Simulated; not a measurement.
# H_F in NaF: formation energy and charge states

H on an F site (H_F) in NaF (Fm3̄m), in a supercell of 54 atoms. The total energies were computed with HSE06. Formation energies are given with chemical potentials of the pure elements. For F that is the F-rich limit. Other conditions shift all charge states alike, by an amount that depends on the compounds of H too. Each straight piece belongs to one charge state, whose charge is the slope; dots mark the transition levels.

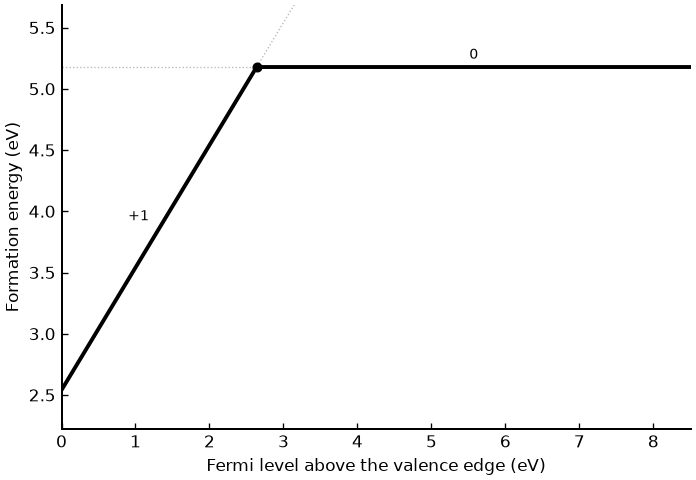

**Which charge state is the lowest with the Fermi level 5.1 eV above the valence edge, and what does the defect cost there?** 0, at 5.18 eV.

**Where is the level ε(+1/0)?** 2.64 eV above the valence edge, which is 5.87 eV below the conduction edge.

**Does it act as a donor or an acceptor when the Fermi level is in the middle of the gap?** Neither: it is neutral there.

Charge states from +1 to −1 were run. In charge state −1 carriers would sit in a band of the host, so it is left out. Charged states carry corrections for the periodic images and the potential's zero, of up to 0.37 eV. The gap is 8.51 eV in HSE06; for gaps this wide it too falls short as a rule. The chemical potential of H is that of the pure element; where a compound with the host's elements holds it more firmly, the true limit is lower, which raises all these energies alike and leaves the levels alone.

Measured cost of this study's runs, whether or not they are used above, on shared hosts:

| run | level | formula | atoms | charge | k-mesh | cutoff | hardware | wall time |
| --- | --- | --- | --- | --- | --- | --- | --- | --- |
| relaxation of atoms, from a saved state | HSE06, spin-polarised | Na27HF26 | 54 | -1 | 1×1×1 | 420 eV | 1 × NVIDIA GB200 (shared by up to 2 runs) with 32 threads of Arm Neoverse V2 | 5.2 s |
| relaxation of atoms, from a saved state | HSE06 | Na27HF26 | 54 | 0 | 1×1×1 | 420 eV | 1 × NVIDIA GB200 (shared by up to 2 runs) with 32 threads of Arm Neoverse V2 | 3.7 s |
| relaxation of atoms, from a saved state | HSE06, spin-polarised | Na27HF26 | 54 | +1 | 1×1×1 | 420 eV | 1 × NVIDIA GB200 (shared by up to 2 runs) with 32 threads of Arm Neoverse V2 | 8.4 s |
| SCF and fields at the nuclei, from a saved state | HSE06, spin-polarised | Na27HF26 | 54 | -1 | 1×1×1 | 420 eV | 1 × NVIDIA GB200 (shared by up to 2 runs) with 32 threads of Arm Neoverse V2 | 7.2 s |
| SCF, from a saved state | HSE06 | Na27HF26 | 54 | 0 | 1×1×1 | 420 eV | 1 × NVIDIA GB200 (shared by up to 2 runs) with 32 threads of Arm Neoverse V2 | 3.6 s |
| SCF and fields at the nuclei, from a saved state | HSE06, spin-polarised | Na27HF26 | 54 | +1 | 1×1×1 | 420 eV | 1 × NVIDIA GB200 (shared by up to 2 runs) with 32 threads of Arm Neoverse V2 | 7.3 s |
| SCF and bands | HSE06 | NaF | 2 | 0 | 3×3×3 | 420 eV | 1 × NVIDIA GB200 (shared by up to 2 runs) with 32 threads of Arm Neoverse V2 | 5.4 s |
| place-levels (post-processing) | HSE06 | Na27HF26 | 54 | 0 | – | – | 32 threads of Arm Neoverse V2 | 0.16 s |

Each time is that of one step. Some steps read the files of earlier runs, which need not all be listed here.
